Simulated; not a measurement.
# Be₂C: reflectivity and absorption

Be₂C (space group Fm3̄m, No. 225), with a = 4.330 Å. The response was computed with PBE, from independent transitions between the bands, on a mesh of 12 × 12 × 12 k-points, with Gaussian lines of 0.17 eV full width. The curves follow from the dielectric function.

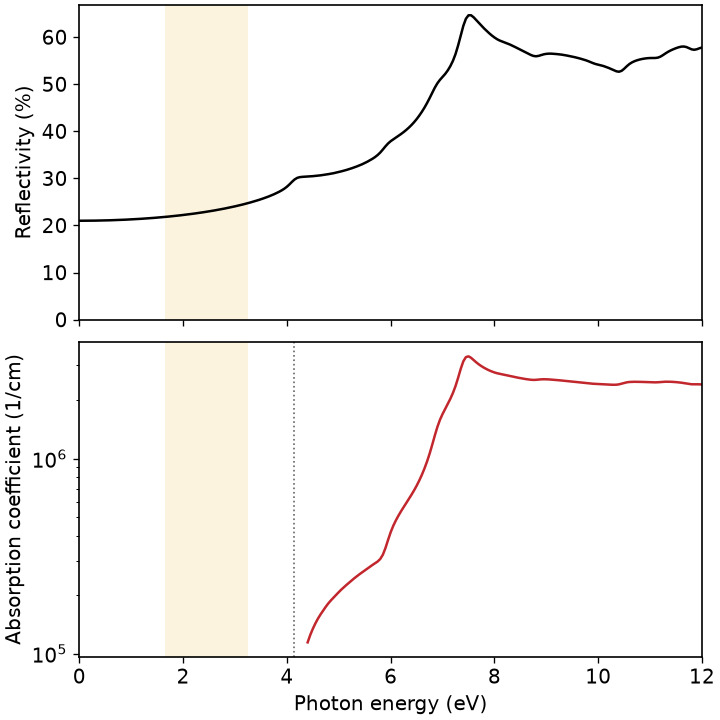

At normal incidence a surface in air reflects 22.2 % of light of 2.0 eV. In the range shown reflectivity peaks at 7.5 eV with 65 %. The dotted line marks the smallest vertical gap on the mesh, 4.14 eV. The absorption curve is drawn from 4.4 eV on, since nearer the gap the width of the lines shapes it. At 5.5 eV the coefficient is 270000 per cm, so the intensity falls to 1/e within 37.5 nm. Visible light is shaded.

Small bumps, above all near the onset, can be left over from the k-mesh. Excitons are missing, so measured absorption is stronger near its onset. Local fields are left out too. The smallest gap of all, 1.31 eV on the mesh, is indirect; the weak absorption that sets in there needs phonons and is missing here. PBE as a rule gives too small gaps, so direct absorption probably starts at a higher energy in the real crystal.

The run (SCF and optical response, PBE, Be2C, 3 atoms, k-mesh 9×9×9, cutoff 420 eV, dense mesh 12×12×12) took 6.7 s on 2 threads of Arm Neoverse V1, shared host.
